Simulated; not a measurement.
# Unfolded bands of RuB₂ with displaced atoms

RuB₂ (space group Pmmn) with its atoms displaced at random by 0.1 Å (root mean square). Each dot is a state of the changed cell, its area the share of a small-cell state at that wave vector; grey lines are the bands of the unchanged cell, joined by number, so that crossings can look like narrow gaps. Taken from an r²SCAN calculation by the program (a plane-wave cutoff of 500 eV and 6 × 6 × 6 k-points). Zero is the Fermi level.

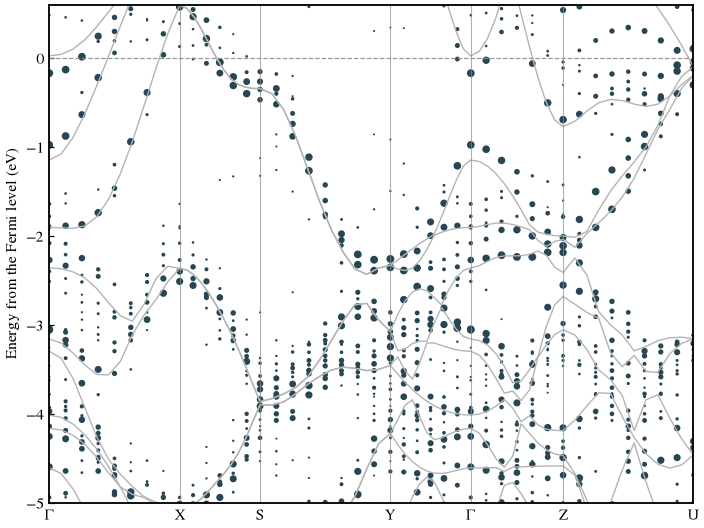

Below the Fermi level, down to −5.0 eV, 14 % of the weight still sits in levels that hold at least 0.8 of a state (levels at one energy counted together); 49 % is spread over levels that hold less than half. So many levels share a small-cell state among them. In a supercell even a slight disorder does that, since it mixes the states that fold onto one energy. A real crystal averages over many such arrangements, which smooths the split levels into broad bands. Spin–orbit coupling is left out.

Wall times of the underlying runs (r2SCAN, B2Ru, cutoff 500 eV), all on 4 threads of Intel Xeon Platinum 8581C at 2.10GHz (Emerald Rapids), shared host:

| run | atoms | k-mesh | dense mesh | wall time |
| --- | --- | --- | --- | --- |
| SCF, states at listed k-points and DOS | 24 | 6×6×6 | – | 2 min |
| SCF, bands and DOS | 6 | 14×8×10 | 20×12×14 | 19 s |
